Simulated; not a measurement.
# Neighbours in Rb₂SnBr₆, shell by shell

Rb₂SnBr₆ in the cubic space group Fm3̄m, with a = 11.004 Å. The picture shows the structure after relaxing cell and atoms with PBE.

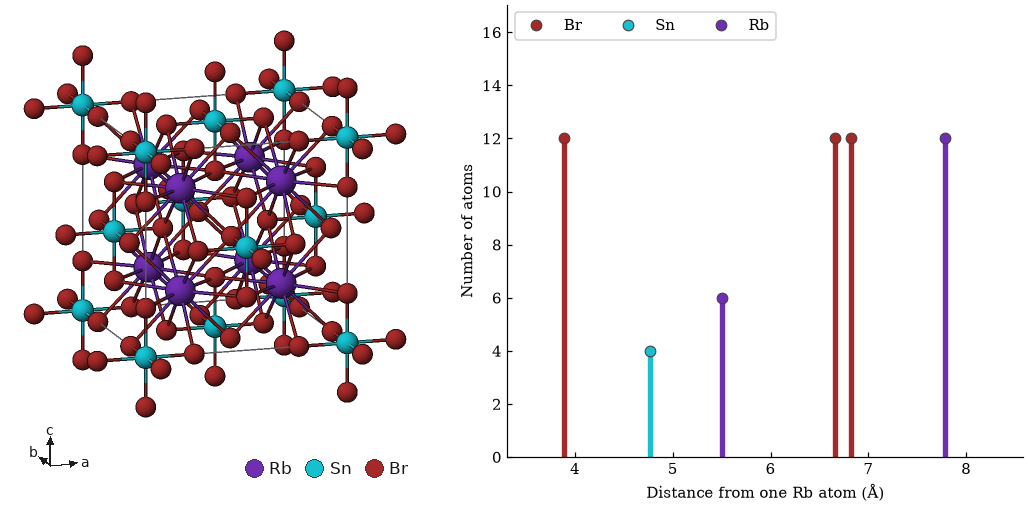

Counting outward from one Rb, the atoms come in shells: 12 Br at 3.89 Å, 4 Sn at 4.76 Å, 6 Rb at 5.50 Å and 12 Br at 6.66 Å. These are the distances at which a pair distribution function of the crystal peaks. The nearest other Rb atoms lie 5.50 Å away, 1.41 times as far as the first shell.

| distance (Å) | element | atoms |
| --- | --- | --- |
| 3.892 | Br | 12 |
| 4.765 | Sn | 4 |
| 5.502 | Rb | 6 |
| 6.657 | Br | 12 |
| 6.820 | Br | 12 |
| 7.781 | Rb | 12 |

Whether Rb₂SnBr₆ takes this structure at room conditions isn't tested here.

The run (cell relaxation, PBE, Rb2SnBr6, 9 atoms, k-mesh 5×5×5, cutoff 420 eV) took 16 s on 1 thread of AMD EPYC 9R45 (Zen 5), shared host.
